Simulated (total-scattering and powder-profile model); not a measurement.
# CaNi₂As₂: G(r) from the crystal structure

CaNi₂As₂ (space group I4/mmm, No. 139); a = 4.057 Å and c = 9.946 Å (computed by DFT). Total scattering of X-rays by this structure would give the G(r) below, computed and cut at Q = 30 Å⁻¹.

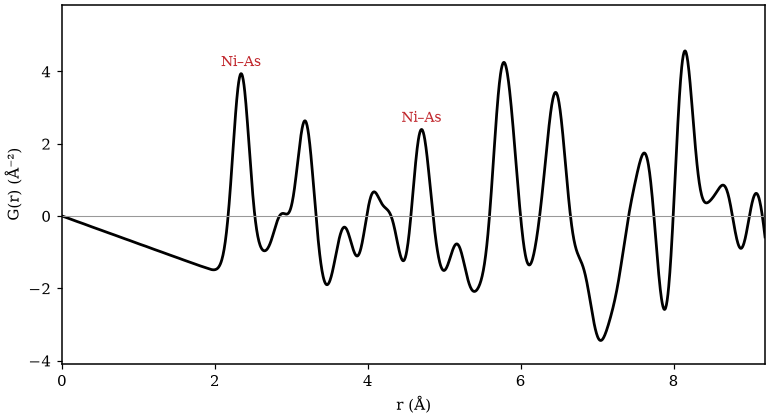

Ni–As pairs make the first peak, at 2.34 Å. In the structure Ni has four As neighbours at 2.34 Å. As–As pairs at 2.63 Å lie under the same peak or beside it. Next come Ni–Ni pairs at 2.87 Å. With X-rays a pair counts by the product of its electrons: As–As weighs 2.7 times as much as Ca–Ca. Below the first distance there are no pairs, so G(r) falls along −4πρ₀r, here with ρ₀ = 0.061 atoms/Å³.
